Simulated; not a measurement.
La₃LuPd₂O₈

Input

```
crystal:
  lattice:
    - [-4.0495419689, -4.0495419689, 0.0]
    - [4.0495419689, -4.0495419689, 0.0]
    - [2.0247709844, 2.0247709844, 6.1894045432]
  atoms:
    - { symbol: La, position: [0.8490502896, 0.5053240146, 0.6958504731] }
    - { symbol: La, position: [0.3521108731, -0.0034236595, 0.6946646601] }
    - { symbol: Lu, position: [0.1470062845, 0.5035253622, 0.2995076562] }
    - { symbol: La, position: [0.6492421218, -0.0023719312, 0.303642821] }
    - { symbol: Pd, position: [0.4969540175, 0.5017755897, -0.0025901364] }
    - { symbol: Pd, position: [0.0018375041, 0.0050091776, 0.0015700614] }
    - { symbol: O, position: [0.7521683622, 0.7545201824, 0.0002840036] }
    - { symbol: O, position: [0.2524060204, 0.2461551814, 0.0053117718] }
    - { symbol: O, position: [0.7501843684, 0.2501317246, 0.0016421648] }
    - { symbol: O, position: [0.2532330935, 0.7513925323, 0.0024188588] }
    - { symbol: O, position: [0.5010804978, 0.2443281463, 0.4959790582] }
    - { symbol: O, position: [-0.0037600168, 0.7479271582, 0.5027875433] }
    - { symbol: O, position: [0.4979842623, 0.7552359343, 0.5004939578] }
    - { symbol: O, position: [-0.0016971961, 0.2460225726, 0.5004011437] }
basis:
  ecutwfc: 420
kpoints:
  mp_grid: { grid: [4, 4, 4] }
hamiltonian:
  xc: pbe
scf:
  occupations: { method: gaussian, width: 0.05 }
output:
  forces: true
  stress: true
  eigenvalues: true
  write_density: true
  write_potential: true
  elf: true
  volumetric_format: npy
relax:
  adjacent_minimum: "off"
  f_tol: 0.03
  max_steps: 45
  cell: { stress_tol: 0.2 }
```

Run with:

```sh
dft run input.yaml --threads 8 --pin off --max-ram 14336MiB --backend cpu --events-out ev --progress --plain --runs-dir out
```

The fields are those of the run's last geometry, not of the input's.

All numbers below come from an electronic-structure code, DFT PBE, scalar-relativistic, plane waves, PAW.

Q: What can the converged valence pseudo-density and electron localisation function tell about the bonding?

A: Lu–O (2.19 Å): ρ is about 0.53 e/Å³ halfway; the ELF peaks at about 0.80 in the valence shell of O, 0.6 Å from its nucleus, and drops to about 0.15 between the two atoms (no localised pair shows between them).
La–O (2.36 Å): the density is about 0.51 e/Å³ at the midpoint; the ELF is about 0.30 at the midpoint: a largely ionic contact.
Lu–O (2.26 Å): the density is about 0.45 e/Å³ at the midpoint; the ELF peaks at about 0.80 in the valence shell of O, 0.6 Å from its nucleus, and drops to about 0.15 between the two atoms: no localised pair shows between them.
La–O (2.36 Å): ρ is about 0.51 e/Å³ halfway; the ELF is about 0.30 at the midpoint (a closed-shell, largely ionic contact).

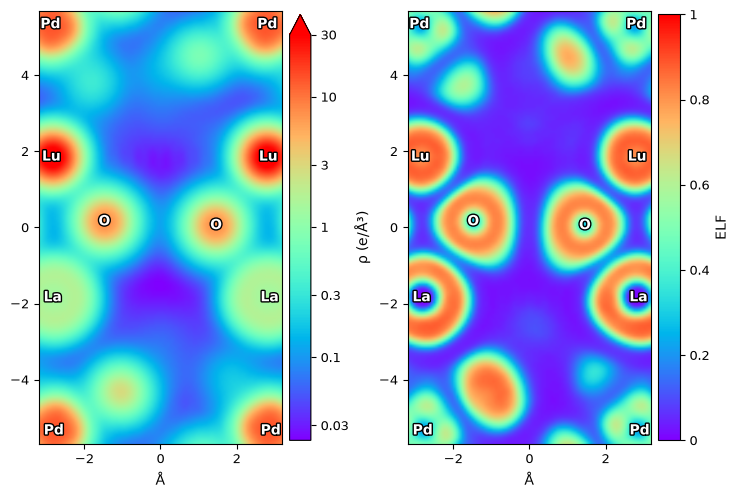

Computed valence pseudo-density and electron localisation function on the (101) plane of the calculation cell, in this order. Atoms just off the plane (O, 0.5 Å away) can leave unmarked features too.

Timing: the PBE cell relaxation behind this (14 atoms in its input) took 9.1 min on 8 threads of Arm Neoverse N1, with a peak memory of 1.6 GiB. The host was shared, so the time is rough. The program was a development build.
